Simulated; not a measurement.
# A sum rule for SiC

Moissanite 3C (SiC), space group F4̄3m (No. 216), a = 4.358 Å. The program computed the response with r²SCAN, from independent transitions between the bands, on a mesh of 14 × 14 × 14 k-points with the bands interpolated in between, with Gaussian lines of 0.17 eV full width.

By the Kramers–Kronig relation, ε₂ at all energies fixes ε₁ at zero, which with the ions held still is ε∞.

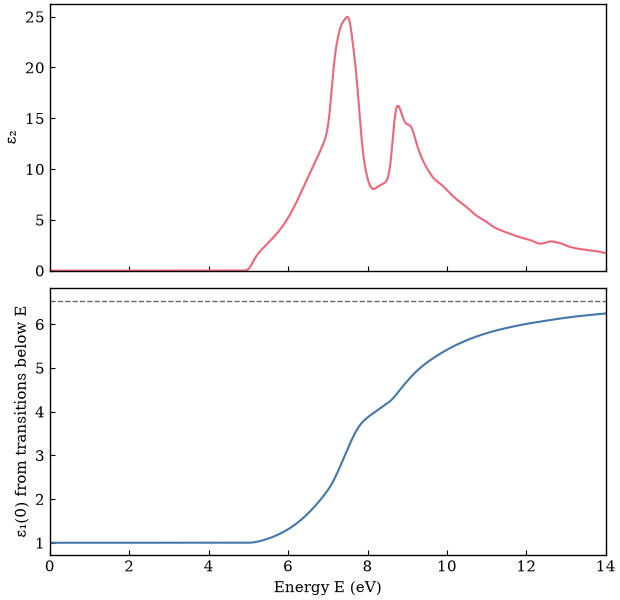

The lower curve adds up the transitions by ε₁(0) = 1 + (2/π) ∫ ε₂(E)/E dE, from zero to the energy on the axis. The dashed line marks where the run's own curve of ε₁ starts, 6.54. Half of what exceeds 1 is reached at 7.9 eV; transitions above 10 eV add 1.13. The integral ends at 6.24, so a small part comes from transitions beyond the plot. Weighted with E instead of 1/E, the same integral counts electrons: up to 14 eV it comes to 5.6 electrons for each SiC.

Without local fields ε∞ as a rule comes out larger than with them. The attraction between electron and hole is left out; it would move strength to lower energies. Since r²SCAN tends to underestimate gaps, a measured ε∞ is probably lower.

Cost of the run (SCF, optical response and bands, r2SCAN, SiC, 2 atoms, k-mesh 9×9×9, cutoff 500 eV, dense mesh 14×14×14): 4.5 s of wall time on 4 threads of Arm Neoverse V2, shared host.
